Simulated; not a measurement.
## The energy per atom of Be (hcp)

A reference phase for chemical potentials: Be (hcp).

Main program and level: unnamed code; plane-wave PAW DFT, r2SCAN; relaxation of a reference phase for chemical potentials; PAW set soft_1.

## Step 1: Starting point

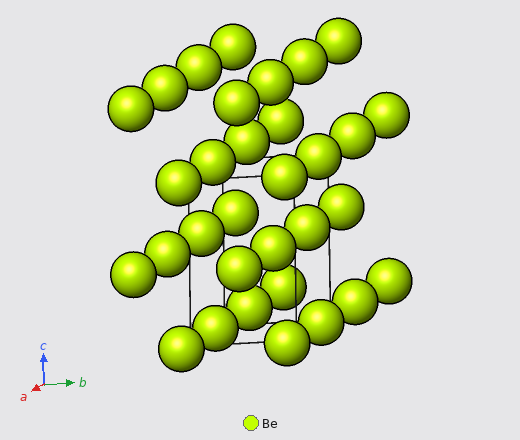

The cell as given, slightly off an axis (beryllium green). 4×2×2 cells are drawn.

## Step 2: Reference phase

Lattice and positions are set free, within the symmetry that the program keeps.

Input file Be.r2scan/input.yaml:

```yaml
crystal:
  lattice:
    - [2.2866, 0.0, 0.0]
    - [-1.1433, 1.9802536883, 0.0]
    - [0.0, 0.0, 3.5833]
  atoms:
    - { symbol: Be, position: [0.3333333333, 0.6666666667, 0.25] }
    - { symbol: Be, position: [0.6666666667, 0.3333333333, 0.75] }
basis:
  ecutwfc: 500
  xc_grid: 2
hamiltonian:
  xc: r2scan
  pseudopotentials: { kind: paw, paw: { folder: soft_1 } }
kpoints:
  mp_grid: { grid: [19, 19, 11] }
scf:
  occupations: { method: fermi_dirac, width: 0.05 }
  max_iter: 150
output:
  forces: true
  stress: true
relax:
  f_tol: 0.01
  max_steps: 60
  cell: {}
checkpoint:
  write: "../Be.r2scan.run"
  compress: false
  write_wavefunctions: false
  write_every: 100000
```

Run with:

```bash
> dft run input.yaml --threads 4 --pin off --max-ram 13189MiB --backend cpu --events-out ev --progress --plain --runs-dir out
```

Numbers of over 12 decimals in the logs are rounded to 6 here.

What it wrote:

```text
[... repeated set-up lines and file paths are left out, and long positions are rounded to six places ...]
Engine: dft, aarch64-unknown-linux-gnu
Pseudopotentials: kind: paw
Pseudopotential: Be, paw, valence charge 2, recommended cutoff 500 eV (meta_gga), soft_1/Be.paw
Functional definition: r2SCAN
  parameter k0 = 0.174
  parameter k1 = 0.065
  parameter a1 = 4.9479
  exchange = r2scan_x(k0 = k0, k1 = k1, a1 = a1)
  correlation = r2scan_c
Crystal: 2 atoms, lattice volume = 16.225 Å³
Basis set: ecut = 500 eV, 403 PW (Γ), exchange–correlation on 36×36×54 points (8 copies of the dense FFT grid, shifted against one another)
Bands: 6, of which v1, the nominal top of the filled ones, is band 2 counted from 1 (1 counted from 0)
Symmetry: 24 space group operations
Space group: P63/mmc (ITA 194), of the structure as read, at distance tolerance 2.5e-5 Å
k-points: 240 of 3971
Non-local potential: Be, projectors of the file, l = 0: 2, l = 1: 2, l = 2: 1
PAW form: soft (Blöchl's): semilocal exchange-correlation on the pseudo side does not see the compensation charge
PAW frozen core: Be, regenerated for the run's functional (the file was generated under x = pbe(κ = 0.804, μ = 0.219515), c = pbe(β = 0.066725))
PAW one-centre angular grid: Be, 302 points (default); XC on 224 Gauss nodes
Initial density: superposition of atomic densities (chi_scale 0.1, normalization cell)
Initial wavefunctions: pseudopotential atomic-orbital guess
Functional: x = r2scan, c = r2scan; τ floored in thin density (d = 2e-4 eV/Å³)
iter 1 solved again at ethr=5.76e-4 eV; its pass at ethr=3.10e-3 eV (dr2=2.30e-2 eV) is discarded
SCF iter   1: F=—  HF=-186.621376 eV  |F-HF|=—  |Δ(HF+E_count)|=         —  Δρ=1.40e-2  dr2=2.30e-2  dr2_τ=5.37e-2  ethr=5.76e-4  ⟨swp⟩=1.0  Hψ=16002  notcnv=0
preconditioner: auto → none  [insulator: Δε(μ)=0.198 eV  Ē_g=13.497 eV  σ=0.050 eV  W_gap=0.74  n_scr=2 (ndim 8)  ℏωp=18.4 eV  f_vac=0.000  D(μ)=0.08/eV (n_scr^D=0)  ε∞_Penn≈2.9]
SCF iter   2: F=—  HF=-186.666823 eV  |F-HF|=—  |Δ(HF+E_count)|=   4.54e-2  Δρ=6.66e-3  dr2=4.95e-3  dr2_τ=3.22e-4  ethr=5.75e-4  ⟨swp⟩=2.8  Hψ=2862  notcnv=0
SCF iter   3: F=—  HF=-186.676569 eV  |F-HF|=—  |Δ(HF+E_count)|=   9.75e-3  Δρ=6.02e-4  dr2=4.18e-5  dr2_τ=6.36e-6  ethr=1.24e-4  ⟨swp⟩=2.6  Hψ=2584  notcnv=0
SCF iter   4: F=—  HF=-186.676574 eV  |F-HF|=—  |Δ(HF+E_count)|=   5.05e-6  Δρ=2.49e-4  dr2=6.91e-6  dr2_τ=2.91e-7  ethr=1.04e-6  ⟨swp⟩=1.0  Hψ=1440  notcnv=0
SCF iter   5: F=—  HF=-186.676575 eV  |F-HF|=—  |Δ(HF+E_count)|=   4.62e-7  Δρ=3.36e-5  dr2=1.47e-7  dr2_τ=4.06e-9  ethr=1.73e-7  ⟨swp⟩=1.0  Hψ=1440  notcnv=0
SCF iter   6: F=-186.676575 eV  HF=-186.676575 eV  |F-HF|=5.68e-10  |Δ(HF+E_count)|=   2.94e-8  Δρ=7.57e-6  dr2=6.54e-9  dr2_τ=1.86e-10  ethr=2.50e-9  ⟨swp⟩=3.0  Hψ=3123  notcnv=0
SCF 1 converged in 6 iterations: F = -186.676575 eV  dr2 = 6.54e-9
  greatest PAW one-centre occupation: 0.356 electrons in one spin orbital (limit 2), on the Be atom at site 1 (counted from 0), in its partial waves of l = 0
relax step   1: F+E_penalty+E_count = -186.67657487 eV  Δ(F+E_penalty+E_count) = +0.000e0 eV  max|allowed force component| = 1.295e-16 eV/Å  Δτ_max = 0.0000 Å  P = -3.129 GPa  Ω = 16.225 Å³  (6 SCF iters, dr2 threshold 1.00e-7 eV, accepted)
[... the SCF cycles and remarks between the steps are left out from here to the last step ...]
relax step   2: F+E_penalty+E_count = -186.68071523 eV  Δ(F+E_penalty+E_count) = -4.140e-3 eV  max|allowed force component| = 1.480e-16 eV/Å  Δτ_max = 0.0000 Å  P = -1.331 GPa  Ω = 15.968 Å³  energy of the carried Pulay correction = +7.877e-6 eV  (3 SCF iters, dr2 threshold 2.00e-7 eV, accepted)
relax step   3: F+E_penalty+E_count = -186.68142678 eV  Δ(F+E_penalty+E_count) = -7.115e-4 eV  max|allowed force component| = 1.573e-16 eV/Å  Δτ_max = 0.0000 Å  P = +0.165 GPa  Ω = 15.776 Å³  energy of the carried Pulay correction = +1.391e-5 eV  (3 SCF iters, dr2 threshold 2.00e-7 eV, accepted)
relax step   4: F+E_penalty+E_count = -186.68144634 eV  Δ(F+E_penalty+E_count) = -1.956e-5 eV  max|allowed force component| = 1.480e-16 eV/Å  Δτ_max = 0.0000 Å  P = -0.001 GPa  Ω = 15.796 Å³  energy of the carried Pulay correction = +1.330e-5 eV  (2 SCF iters, dr2 threshold 2.00e-7 eV, accepted)
Initial wavefunctions: pseudopotential atomic-orbital guess (no wavefunctions were taken with the density)
iter 1 solved again at ethr=3.85e-9 eV; its pass at ethr=3.10e-3 eV (dr2=1.54e-7 eV) is discarded
SCF iter   1: F=—  HF=-186.681431 eV  |F-HF|=—  |Δ(HF+E_count)|=         —  Δρ=3.43e-5  dr2=1.26e-7  dr2_τ=3.08e-9  ethr=3.85e-9  ⟨swp⟩=3.1  Hψ=17486  notcnv=0
SCF iter   2: F=—  HF=-186.681431 eV  |F-HF|=—  |Δ(HF+E_count)|=   8.63e-9  Δρ=1.68e-5  dr2=2.97e-8  dr2_τ=4.44e-10  ethr=3.16e-9  ⟨swp⟩=1.0  Hψ=1440  notcnv=0
SCF iter   3: F=-186.681431 eV  HF=-186.681431 eV  |F-HF|=6.54e-12  |Δ(HF+E_count)|=   4.27e-9  Δρ=3.10e-7  dr2=6.20e-12  dr2_τ=1.64e-13  ethr=1.00e-12  ⟨swp⟩=4.5  Hψ=5206  notcnv=0
SCF 5 converged in 3 iterations: F = -186.681431 eV  dr2 = 6.20e-12
relax step   5: F+E_penalty+E_count = -186.68143135 eV  Δ(F+E_penalty+E_count) = +1.499e-5 eV  max|allowed force component| = 1.758e-16 eV/Å  Δτ_max = 0.0000 Å  P = +0.001 GPa  Ω = 15.796 Å³  stress off target by 3.81e-2 GPa  SCF on the basis re-selected at this cell (its energy is not comparable with the rows above)  (3 SCF iters)
basis re-selected at this cell: Δ(F+E_penalty+E_count) = +1.499e-5 eV, ΔP = +0.002 GPa vs the last step (what re-selecting the basis moved, of the pressure what is left beyond the Pulay correction that the steps carried, after the strain that the cell walked [...]
SCF converged after 3 iterations
Free energy (F): -186.681431 eV
Harris-Foulkes:  -186.681431 eV  (|F-HF|=6.54e-12)
Internal energy: -186.680793 eV  (E = F + TS)
E sigma→0 (E₀):  -186.681112 eV
Entropy (-TS):   -0.000639 eV (-0.319 meV/atom)
Fermi energy:    8.317809 eV
--- Per-component energies (eV) ---
  E_band       = 11.144932
  E_kinetic    = 42.390751
  E_local      = 7.004313  (includes V_loc(G=0)·N_el)
  E_nonlocal   = 7.209420
  E_hartree    = 0.085815
  E_xc         = -38.972258
  E_vxc        = -44.512973  (∫ρ·V_xc dr)
  E_paw        = -120.854648  (= ΣΔE_a)
  E_vpaw       = -2.877767  (= ΣTr[D̂ρ^β])
  E_aug_tail   = -0.000000  (compensation charges beyond the density's cutoff)
  E_vtau       = 1.759560  (kinetic-family band-sum trace: ∫τ·v_τ [+ j·A + Jᵃ·Aᵃ] dr)
  E_ewald      = -83.520131
  E_core_change = -0.024054  (= ΣΔE_core)
  E_smearing   = -0.000639  (= −TS)
  E_closure    = 0.000000  (closes the sum)
  Σ components = -186.681431   (vs F -186.681431, Δ=0.00e0)
--- Forces (eV/Å), atoms counted from 1 ---
  atom   1  Be     0.00000000     0.00000000     0.00000000
  atom   2  Be    -0.00000000    -0.00000000     0.00000000
  max |Σ_I F_I| component: 5.55e-17 eV/Å
--- Stress (GPa, compression-positive) ---
        0.020261      -0.000000       0.000000
       -0.000000       0.020261       0.000000
        0.000000       0.000000      -0.038072
  P = ⅓ Tr σ = 0.0008 GPa (0.008 kbar)
--- Relaxed structure (4 steps of the walk, 4 accepted, 1 SCFs on fresh bases) ---
  F+E_penalty+E_count = -186.68143135 eV   max|allowed force component| = 1.758e-16 eV/Å   (the final SCF, on the basis selected at the relaxed cell)
  cell:  # Å, volume = 15.7957 Å³
    - [2.260688, 0.0, 0.0]
    - [-1.130344, 1.957813, 0.0]
    - [0.0, 0.0, 3.568833]
  atoms:
    - { symbol: Be, position: [0.333333, 0.666667, 0.25] }
    - { symbol: Be, position: [0.666667, 0.333333, 0.75] }
```

Wall time 3.7 s (4 threads of Arm Neoverse V1, shared host); peak memory 0.33 GiB.

Relaxation path:

```tsv
step	energy less that of the first step (eV)	largest force component (eV/Å)	pressure (GPa)	volume (Å³)
1	0.0000	0.0000	-3.13	16.23
2	-0.0041	0.0000	-1.33	15.97
3	-0.0049	0.0000	0.17	15.78
4	-0.0049	0.0000	0.00	15.80
5*	-0.0049	0.0000	0.00	15.80
```

Relaxation steps marked * repeat the geometry before them on a plane-wave basis chosen anew for their cell, so energy and pressure can jump there.

Forces are held to the 24 operations that the run works with; a distortion that breaks them can't arise in this run.

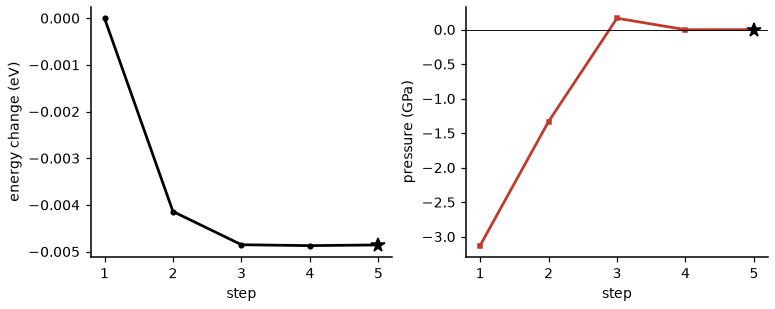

Energy and pressure along the relaxation. Stars mark steps on a basis chosen anew.

```tsv
conventional cell, symmetrised	before	after	change
a (Å)	2.287	2.261	-1.1 %
b (Å)	2.287	2.261	-1.1 %
c (Å)	3.583	3.569	-0.4 %
volume (Å³/atom)	8.11	7.90	-2.6 %
```

The relaxed structure:

```xyz
2
Lattice="2.2607 0.0000 0.0000 -1.1303 1.9578 0.0000 0.0000 0.0000 3.5688" Properties=species:S:1:pos:R:3 pbc="T T T"
Be    0.0000    1.3052    0.8922
Be    1.1303    0.6526    2.6766
```

Numbers from this step:

* energy per atom on the program's zero: -93.3406 eV

The relaxation ends with a pressure of 0.00 GPa.

## Step 3: Summary of results

```
volume per atom, start and end   : 8.11 and 7.90 Å³
cell vectors at the end, lengths : 2.261, 2.261, 3.569 Å
```

What this shows: The cell shrank by 2.6 % in volume. The energy per atom is on the program's own zero and has a meaning only in differences between runs alike.

[Logs are printed without paths, hosts, clocks, repeated set-up lines and the standing remarks that a program may print on its own settings, such as how far it seeks lower states.]

[Elemental Th, Pa, Ac and Ra were run at their measured lattice, without relaxation.]

[Hosts, paths, dates, database ids (printed as entryN), source tags and the programs' standing remarks are cut or masked in the printed files.]
